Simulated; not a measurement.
## Run report: AlGaN₂, single-point calculation

AlGaN₂ (4 atoms in the cell), computed with DFT r2SCAN, scalar-relativistic, plane waves, PAW, no spin polarisation.

The structure derives from a Materials Project entry. It belongs to a series of runs on one base structure; here: mode 10 (646.3 1/cm) frozen in, largest displacement +0.030 A. Figures and captions count atoms from 1; the log counts them from 0 in places.

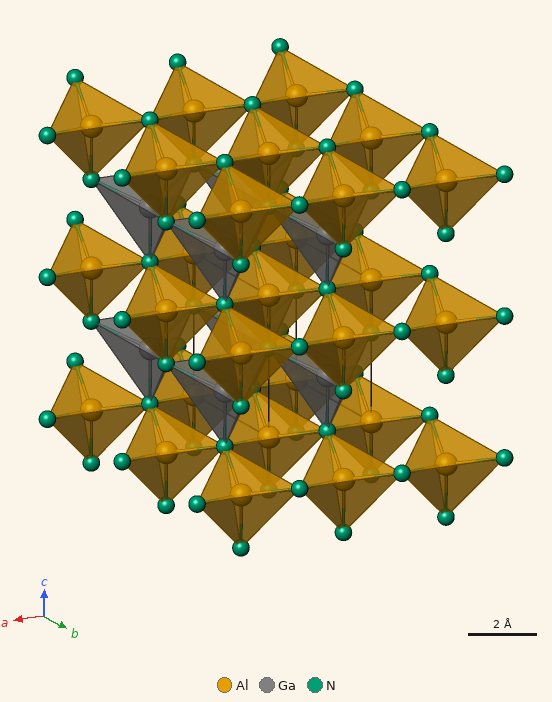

*The structure as given in the input (polyhedral view of the cell of the calculation, repeated 2 × 2 × 2, seen at an oblique angle; polyhedra are completed across the faces of the cell). An atom can appear more than once, as a periodic image.*

Input file
```yaml
crystal:
  lattice:
    - [3.1452826441, 0.0, 0.0]
    - [-1.572641322, 2.7238946719, 0.0]
    - [0.0, 0.0, 5.09689373]
  atoms:
    - { symbol: Al, position: [-0.0052876003, -0.0038707921, 0.99926377] }
    - { symbol: Ga, position: [0.6665215305, 0.3332270863, 0.49717421] }
    - { symbol: "N", position: [0.6773050276, 0.3411211541, 0.11180364] }
    - { symbol: "N", position: [0.0002695367, 0.0001973145, 0.62815839] }
basis:
  ecutwfc: 500
kpoints:
  mp_grid: { grid: [12, 12, 6] }
hamiltonian:
  xc: r2scan
scf:
  occupations: { method: gaussian, width: 0.05 }
output:
  forces: true
  stress: true
  eigenvalues: true
  write_density: true
  write_potential: true
  elf: true
  volumetric_format: npy
```

Launch command:
```bash
dft run input.yaml --threads 2 --pin off --max-ram 5120MiB --backend cpu --events-out ev --progress --plain --runs-dir out
```

Output
```
Engine: dft, aarch64-unknown-linux-gnu
Pseudopotentials: kind: paw
Pseudopotential: Al, paw, valence charge 3, recommended cutoff 500 eV (meta_gga), Al.paw
Pseudopotential: Ga, paw, valence charge 13, recommended cutoff 500 eV (meta_gga), Ga.paw
Pseudopotential: N, paw, valence charge 5, recommended cutoff 500 eV (meta_gga), N.paw
Functional definition: r2SCAN
  parameter k0 = 0.174
  parameter k1 = 0.065
  parameter a1 = 4.9479
  exchange = r2scan_x(k0 = k0, k1 = k1, a1 = a1)
  correlation = r2scan_c
Crystal: 4 atoms, lattice volume = 43.667 Å³
Basis set: ecut = 500 eV, 1099 PW (Γ), exchange–correlation on 96×96×160 points (64 copies of the dense FFT grid, shifted against one another)
Bands: 17, of which v1, the nominal top of the filled ones, is band 13 counted from 1 (12 counted from 0)
Symmetry: 1 space group operations
Space group: P1 (ITA 1), of the structure as read, at distance tolerance 3.5e-5 Å
k-points: 436 of 864 (time reversal used)
Non-local potential: Al, projectors of the file, l = 0: 2, l = 1: 2, l = 2: 1
Non-local potential: Ga, projectors of the file, l = 0: 2, l = 1: 2, l = 2: 3, l = 3: 1
Non-local potential: N, projectors of the file, l = 0: 2, l = 1: 2, l = 2: 1
PAW form: soft (Blöchl's): semilocal exchange-correlation on the pseudo side does not see the compensation charge
PAW frozen core: Al, regenerated for the run's functional (the file was generated under x = pbe(κ = 0.804, μ = 0.2195149727645171), c = pbe(β = 0.06672455060314922))
PAW frozen core: Ga, regenerated for the run's functional (the file was generated under x = pbe(κ = 0.804, μ = 0.2195149727645171), c = pbe(β = 0.06672455060314922))
PAW frozen core: N, regenerated for the run's functional (the file was generated under x = pbe(κ = 0.804, μ = 0.2195149727645171), c = pbe(β = 0.06672455060314922))
PAW one-centre angular grid: Al, 302 points (default); XC on 160 Gauss nodes
PAW one-centre angular grid: Ga, 590 points (default); XC on 160 Gauss nodes
PAW one-centre angular grid: N, 302 points (default); XC on 160 Gauss nodes
Initial density: superposition of atomic densities (neutral atoms: chi_scale 0, normalization atom), corrected by the library's trained network
Initial wavefunctions: pseudopotential atomic-orbital guess
Functional: x = r2scan, c = r2scan; τ floored in thin density (d = 2e-4 eV/Å³)
SCF iter   1: F=—  HF=-5104.728161 eV  |F-HF|=—  |Δ(HF+E_count)|=         —  Δρ=9.90e-3  dr2=2.59e-2  dr2_τ=2.48e-1  ethr=1.77e-3  ⟨swp⟩=5.4  Hψ=37707  notcnv=0
preconditioner: auto → none  [insulator: Δε(μ)=3.330 eV  Ē_g=16.732 eV  σ=0.050 eV  W_gap=1.00  n_scr=10 (ndim 8)  ℏωp=28.7 eV  f_vac=0.000  D(μ)=0.00/eV (n_scr^D=0)  ε∞_Penn≈3.9]
SCF iter   2: F=—  HF=-5104.827498 eV  |F-HF|=—  |Δ(HF+E_count)|=   9.93e-2  Δρ=4.51e-3  dr2=5.58e-3  dr2_τ=2.17e-4  ethr=9.97e-5  ⟨swp⟩=2.1  Hψ=18388  notcnv=0
SCF iter   3: F=—  HF=-5104.827147 eV  |F-HF|=—  |Δ(HF+E_count)|=   3.50e-4  Δρ=2.81e-3  dr2=1.38e-3  dr2_τ=1.07e-4  ethr=2.14e-5  ⟨swp⟩=2.0  Hψ=14189  notcnv=0
SCF iter   4: F=—  HF=-5104.827058 eV  |F-HF|=—  |Δ(HF+E_count)|=   8.98e-5  Δρ=5.97e-4  dr2=1.52e-4  dr2_τ=4.49e-5  ethr=5.31e-6  ⟨swp⟩=3.0  Hψ=13158  notcnv=0
SCF iter   5: F=—  HF=-5104.827038 eV  |F-HF|=—  |Δ(HF+E_count)|=   1.97e-5  Δρ=1.61e-4  dr2=1.08e-5  dr2_τ=1.34e-6  ethr=5.85e-7  ⟨swp⟩=2.0  Hψ=12041  notcnv=0
SCF iter   6: F=—  HF=-5104.827036 eV  |F-HF|=—  |Δ(HF+E_count)|=   2.24e-6  Δρ=5.57e-5  dr2=9.94e-7  dr2_τ=1.70e-7  ethr=4.17e-8  ⟨swp⟩=2.0  Hψ=11327  notcnv=0
SCF iter   7: F=—  HF=-5104.827036 eV  |F-HF|=—  |Δ(HF+E_count)|=   1.82e-8  Δρ=2.39e-5  dr2=1.62e-7  dr2_τ=8.10e-9  ethr=3.82e-9  ⟨swp⟩=2.0  Hψ=10247  notcnv=0
SCF iter   8: F=-5104.827036 eV  HF=-5104.827036 eV  |F-HF|=5.74e-10  |Δ(HF+E_count)|=   2.10e-8  Δρ=3.73e-6  dr2=2.01e-9  dr2_τ=1.22e-10  ethr=3.85e-10  ⟨swp⟩=7.2  Hψ=41182  notcnv=0
SCF 1 converged in 8 iterations: F = -5104.827036 eV  dr2 = 2.01e-9
  greatest PAW one-centre occupation: 0.995 electrons in one spin orbital (limit 2), on the Ga atom at site 1 (counted from 0), in its partial waves of l = 2
SCF converged after 8 iterations
Free energy (F): -5104.827036 eV
Harris-Foulkes:  -5104.827036 eV  (|F-HF|=5.74e-10)
Internal energy: -5104.827036 eV  (E = F + TS)
E sigma→0 (E₀):  -5104.827036 eV
Fermi energy:    9.982184 eV
--- Per-component energies (eV) ---
  E_band       = -12.013431
  E_kinetic    = 407.563799
  E_local      = -2562.461482  (includes V_loc(G=0)·N_el)
  E_nonlocal   = 530.729000
  E_hartree    = 1168.294507
  E_xc         = -220.619783
  E_vxc        = -262.798617  (∫ρ·V_xc dr)
  E_paw        = -2739.775949  (= ΣΔE_a)
  E_vpaw       = -475.878072  (= ΣTr[D̂ρ^β])
  E_aug_tail   = -0.000007  (compensation charges beyond the density's cutoff)
  E_vtau       = 14.243982  (kinetic-family band-sum trace: ∫τ·v_τ [+ j·A + Jᵃ·Aᵃ] dr)
  E_ewald      = -1687.784815
  E_core_change = -0.772307  (= ΣΔE_core)
  E_smearing   = -0.000000  (= −TS)
  E_closure    = 0.000000  (closes the sum)
  Σ components = -5104.827036   (vs F -5104.827036, Δ=0.00e0)
--- Forces (eV/Å), atoms counted from 1 ---
  atom   1  Al     0.38978400     0.43867122    -0.01660179
  atom   2  Ga     0.03098462     0.03103159     0.01716890
  atom   3  N     -0.40846811    -0.45815142     0.07944828
  atom   4  N     -0.01230111    -0.01156022    -0.07998243
  max |Σ_I F_I| component: 3.30e-5 eV/Å
--- Stress (GPa, compression-positive) ---
       -1.268676      -0.927511      -0.462963
       -0.927471       0.727029      -0.559499
       -0.462986      -0.559407      -0.305578
  P = ⅓ Tr σ = -0.2824 GPa (-2.824 kbar)
--- Band table (eV; the first three rows and the last of 436) ---
  k-point 0: bands = ["-8.1729", "-6.8128", "-5.2859", "-5.2843", "-4.9943", "-4.9928", "-4.3631", "1.5910", "7.0352", "7.2077", "8.1515", "8.2880", "8.2988", "11.6655", "14.5299", "18.8132", "19.5819"]
  k-point 1: bands = ["-8.0858", "-6.8700", "-5.2859", "-5.2843", "-4.9946", "-4.9932", "-4.5288", "2.0051", "7.0747", "7.2483", "7.5054", "8.2436", "8.2515", "12.2129", "14.5872", "18.6246", "19.5597"]
  k-point 2: bands = ["-7.8565", "-7.0435", "-5.2860", "-5.2844", "-4.9953", "-4.9938", "-4.8259", "3.0366", "6.1904", "7.1650", "7.3496", "8.1446", "8.1477", "13.1913", "14.6550", "18.2361", "19.2810"]
  k-point 435: bands = ["-7.0241", "-6.2009", "-5.1661", "-5.1314", "-4.9381", "-4.6359", "-3.8253", "1.6522", "2.4707", "6.2739", "6.4100", "6.6146", "6.8355", "13.3928", "13.9126", "16.8035", "18.0967"]
```

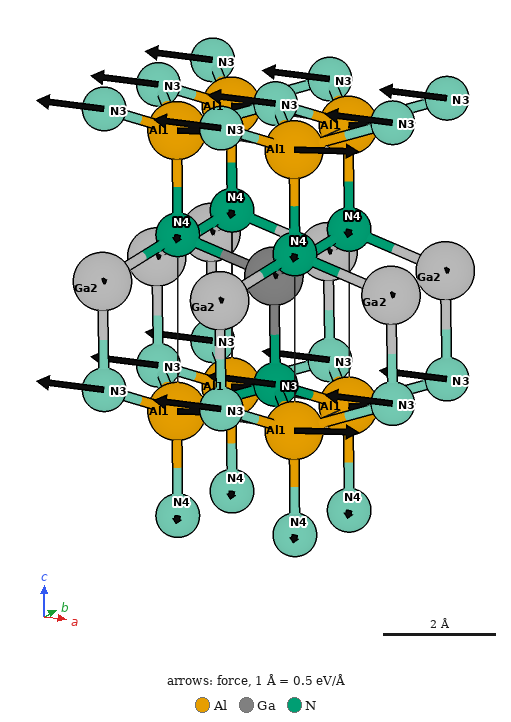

*Forces on the atoms as black arrows (ball-and-stick view of the cell of the calculation, seen slightly off an axis; neighbours outside the cell are drawn fainter; atoms are numbered from 1 in the order of the input).*

The largest act on N3 (0.62 eV/Å); Al1 (0.59 eV/Å). The geometry is not a stationary point of this energy.

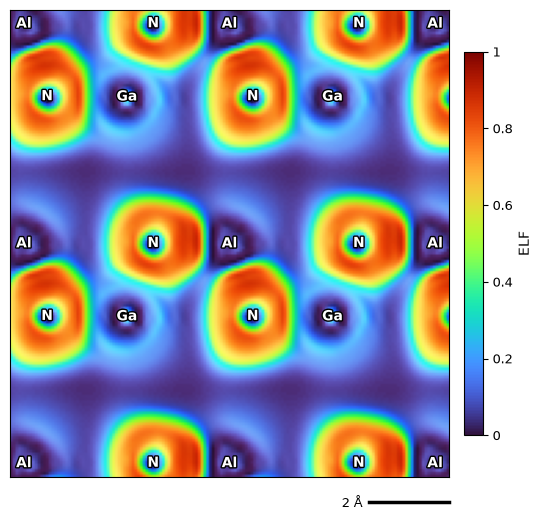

*ELF on the (110) plane of the conventional cell.*

Atoms in the plane: Al, Ga and N. Al–N (1.89 Å): the ELF peaks at about 0.90 between the atoms, which marks a polar covalent bond. Ga–N (1.94 Å): the ELF is about 0.50 at the midpoint. Core electrons are frozen (PAW), so the fields are smoothed inside the atomic spheres.

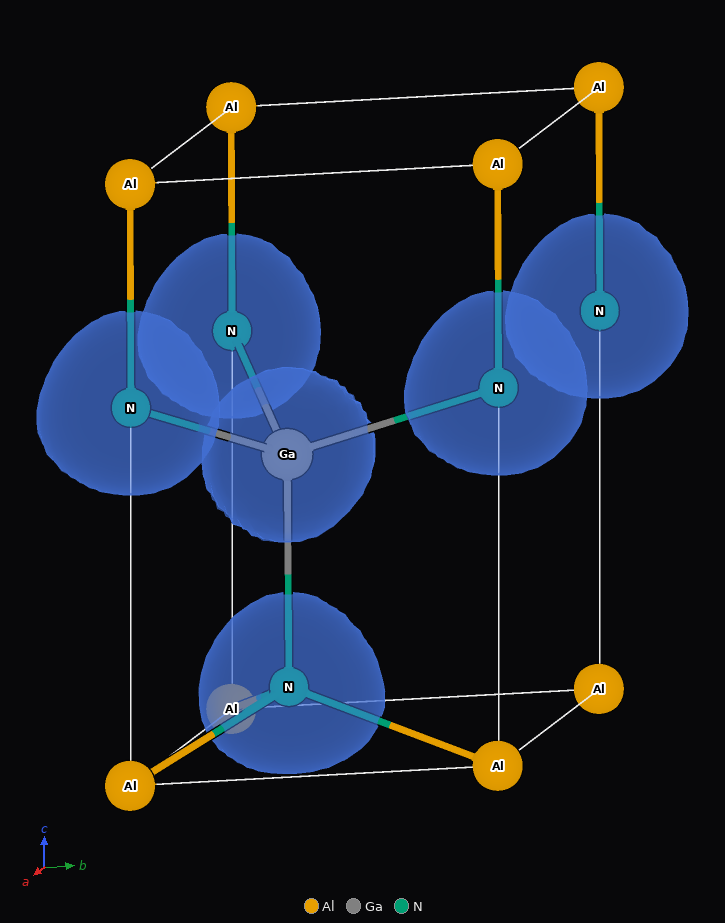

*Isosurface of the valence charge density (pseudo) at 1 e/Å³ (blue), seen slightly off an axis. Sticks mark near contacts. The outline is the cell set on symmetry axes.*

At this value the density breaks into separate islands; it holds about 60 % of the electrons treated as valence (semicore included). It is pinched off along the Al–N (1.87 Å), Ga–N (1.93 Å) and Al–N (1.95 Å) contacts. On the grid the lowest density along these lines, outside the cores, is 0.59 e/Å³ (Al–N, 1.87 Å), 0.74 e/Å³ (Ga–N, 1.93 Å) and 0.52 e/Å³ (Al–N, 1.95 Å).

Summary

| quantity | value |
| --- | --- |
| outcome | converged |
| space group (tolerance 0.01 Å) | P1 (1) |
| electrons treated | 26 |
| free energy | −5104.8270 eV |
| Fermi energy | 9.982 eV |
| gap on the k-point mesh | 3.37 eV |
| pressure | −0.28 GPa |
| largest force (length of the vector) | 0.619 eV/Å |
| hardware | 2 threads of Arm Neoverse V1, 24 GiB of memory available, shared host |
| wall time | 46 s (CPU time 91 s) |
| peak memory | 0.76 GiB |
